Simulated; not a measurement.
# Relaxation around Au on the Ge site in Ge₃N₄

Au on the Ge site in Ge₃N₄, a crystal with space group P6₃/m: charge state +1, in a supercell of 56 atoms whose total spin moment was set to 2 μB. The atoms were relaxed with PBEsol.

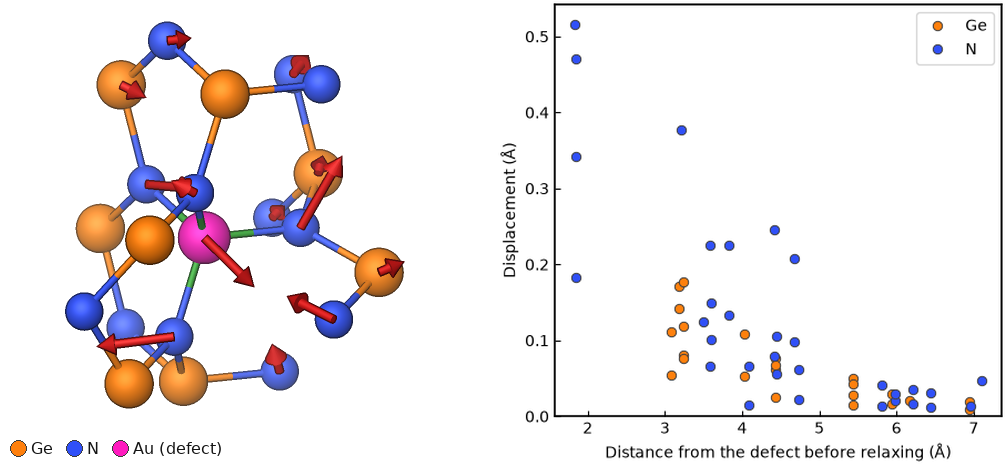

Left: the surroundings of the defect before relaxing, with arrows 3 times as long as the displacements. Right: how far each other atom moves.

The nearest neighbours of the Au atom are four N. Their distance from it grows from 1.84 to 2.05 Å on average. They don't all do so alike: afterwards they lie between 1.96 and 2.16 Å away. Most of their motion is sideways. Au itself leaves the site's centre by 0.42 Å. The largest displacement of another atom is 0.52 Å; beyond 4.0 Å, half the shortest distance between a defect and its periodic image, no atom moves by more than 0.25 Å.

Cost of the run (relaxation of atoms, PBEsol, spin-polarised, Ge23AuN32, 56 atoms, charge +1, k-mesh 1×1×1, cutoff 420 eV): 5.2 min of wall time on 4 threads of Arm Neoverse V1, shared host.
